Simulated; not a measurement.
# AlFH3PSi: inputs that go wrong

Aim: try 3 inputs for AlFH3PSi as typed, read how each ends, and find what has to change.

Computed with an electronic-structure code, Gaussian basis. Level: the settings change from run to run.

## 1. The geometry

The geometry comes from an earlier relaxation with PBE0-D4 in a triple-zeta def2 set; it is a stationary point, not always the lowest conformer.

SMILES `[F][Al]1[SiH2][PH]1`, 7 atoms, charge 0, spin multiplicity 1.

Atoms are counted from 1 here; the program's logs count them from 0.

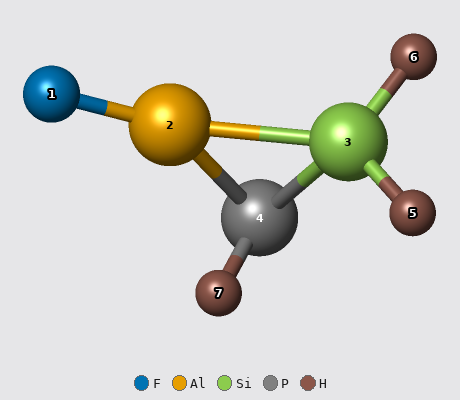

The structure; fluorine blue, aluminium amber, silicon green, phosphorus grey, hydrogen brown; atoms are numbered from 1 in the order of the file.

## 2. Try 1

Contents of in.yaml:

```yaml
crystal:
  periodic: [false, false, false]
  atoms:
    - {symbol: F, position_ang: [-0.673539, -2.920642, 0.621818]}
    - {symbol: Al, position_ang: [-0.584139, -1.160659, 0.425438]}
    - {symbol: Si, position_ang: [0.726102, 0.736684, 0.314345]}
    - {symbol: P, position_ang: [-0.876463, 0.218157, -1.065949]}
    - {symbol: H, position_ang: [1.920134, 1.350638, -0.199627]}
    - {symbol: H, position_ang: [-0.109344, 1.779649, 1.682821]}
    - {symbol: H, position_ang: [-0.236656, -0.387669, -1.826700]}
basis:
  gaussian: {orbitals: def2-TZVP}
total_charge: 1
magnetization: {spin_polarized: true, initial_magnetization: 1}
hamiltonian: {xc: {name: B2PLYP}, dispersion: rvv10}
output: {forces: true}
```

On the command line:

```console
dft run in.yaml --threads 2 --pin off --events-out ev --progress --plain --max-ram 4352MiB
```

Log:

```text
Error: invalid value for `hamiltonian.dispersion`: this functional's text states its nonlocal part
```

Run time: 0.05 s. Hardware: 2 threads of Arm Neoverse V1, shared host.

What is wrong: Refused before any calculation. The dispersion term doesn't go with the functional. It also asks for charge 1 and multiplicity 2, another species or state than the molecule above. Its coordinates are also moved off the relaxed structure. To mend it, leave the dispersion key out, or pick one that has parameters for this functional, and set charge and spin to those of the species named.

## 3. Try 2

Contents of in.yaml:

```yaml
crystal:
  periodic: [false, false, false]
  atoms:
    - {symbol: F, position_ang: [-0.519512, -2.899859, 0.491723]}
    - {symbol: Al, position_ang: [-0.387475, -1.278530, 0.271231]}
    - {symbol: Si, position_ang: [0.546990, 0.834394, 0.521844]}
    - {symbol: P, position_ang: [-1.163515, 0.420995, -1.055600]}
    - {symbol: H, position_ang: [1.799262, 1.436278, -0.006339]}
    - {symbol: H, position_ang: [-0.030945, 1.703030, 1.580695]}
    - {symbol: H, position_ang: [-0.183607, -0.284307, -1.849155]}
basis:
  gaussian: {orbitals: cc-pVTZ}
total_charge: -2
hamiltonian: {xc: {name: r2SCANh}, dispersion: d3bjatm}
accuracy: high
output: {forces: true}
```

The command is unchanged.

Log, shortened:

```text
Functional definition: r2SCANh
  name "r2SCANh"
  cite "Bursch, Neugebauer, Ehlert & Grimme, J. Chem. Phys. 156, 134105 (2022) doi:10.1063/5.0086040"
  cite "Furness, Kaplan, Ning, Perdew & Sun, J. Phys. Chem. Lett. 11, 8208 (2020) doi:10.1021/acs.jpclett.0c02405"
  cite "Furness, Kaplan, Ning, Perdew & Sun, J. Phys. Chem. Lett. 11, 9248 (2020) doi:10.1021/acs.jpclett.0c03077"
  parent r2scan
[...]
2971 factors; integrals over basis functions are off by at most 3.2e-9 eV
[...]
mean field -26523.87311100 eV, -974.7343583022 hartree, gradient 9.5e-8 eV, S^2 0.000000; 2 other end points of the search recorded, 0 dependent functions left out
[...]
reference -26523.87311169 eV, -974.7343583275 hartree; 28, 28 occupied and 146, 146 virtual orbitals, 2971 factors
Total energy: -26523.92515197 eV, -974.7362707727 hartree
Atom 0 at    -0.519512    -2.899859     0.491723 Å, force    -0.124399    -2.708988    -0.049591 eV/Å
Atom 1 at    -0.387475    -1.278530     0.271231 Å, force    -0.612255    -1.021981     1.098930 eV/Å
Atom 2 at     0.546990     0.834394     0.521844 Å, force     0.313414     0.751975    -0.096749 eV/Å
Atom 3 at    -1.163515     0.420995    -1.055600 Å, force    -0.115536     2.035228    -0.286692 eV/Å
Atom 4 at     1.799262     1.436278    -0.006339 Å, force     0.314825     0.797964    -0.552942 eV/Å
Atom 5 at    -0.030945     1.703030     1.580695 Å, force    -0.206514     0.516602     0.179463 eV/Å
Atom 6 at    -0.183607    -0.284307    -1.849155 Å, force     0.430464    -0.370800    -0.292419 eV/Å
Dipole moment:     0.058519     0.050545    -0.224057 e Å
```

It took 58 s on 2 threads of Arm Neoverse V1, shared host; peak memory 0.91 GiB.

**Diagnosis.** It ended without an error, which proves nothing about the input. The charge is far from anything that the molecule holds. It asks for charge -2; the species has 0. Its energy belongs to another ion. Cure: type the charge that the molecule really has.

## 4. Try 3

Contents of in.yaml:

```yaml
crystal:
  periodic: [false, false, false]
  atoms:
    - {symbol: F, position_ang: [-0.519512, -2.899859, 0.491723]}
    - {symbol: Al, position_ang: [-0.387475, -1.278530, 0.271231]}
    - {symbol: Si, position_ang: [0.546990, 0.834394, 0.521844]}
    - {symbol: P, position_ang: [-1.163515, 0.420995, -1.055600]}
    - {symbol: H, position_ang: [1.799262, 1.436278, -0.006339]}
    - {symbol: H, position_ang: [-0.030945, 1.703030, 1.580695]}
    - {symbol: H, position_ang: [-0.183607, -0.284307, -1.849155]}
basis:
  gaussian: {orbitals: def2-TZVPD}
magnetization: {spin_polarized: true, initial_magnetization: 1}
hamiltonian: {xc: {name: SPW92}, pseudopotentials: {relativity: none}}
scf: {lower_state_search: light}
output: {forces: true}
```

The command is unchanged.

Log:

```text
Error: a molecule whose nuclei and cores have a total charge of 54 cannot have a net charge of 0 together with 1 unpaired electrons
```

It took 0.05 s on 2 threads of Arm Neoverse V1, shared host.

What is wrong: The program refused the input. The number of unpaired electrons doesn't fit the electron count. Cure: make charge and initial_magnetization agree: an even electron count takes an even number of unpaired electrons.

## 5. How the tries ended

```tsv
try	level	ended	cause	time
1	B2PLYP/def2-TZVP	refused	the dispersion term doesn't go with the functional	0.05 s
2	r2SCANh/cc-pVTZ	converged	the charge is far from anything that the molecule holds	58 s
3	SPW92/def2-TZVPD	refused	the number of unpaired electrons doesn't fit the electron count	0.05 s
```

2 refused, 1 converged. A refusal costs next to no computing time. The dangerous case is the input that converges on a wrong geometry, charge, spin, basis or grid: often only a look at the input shows it.
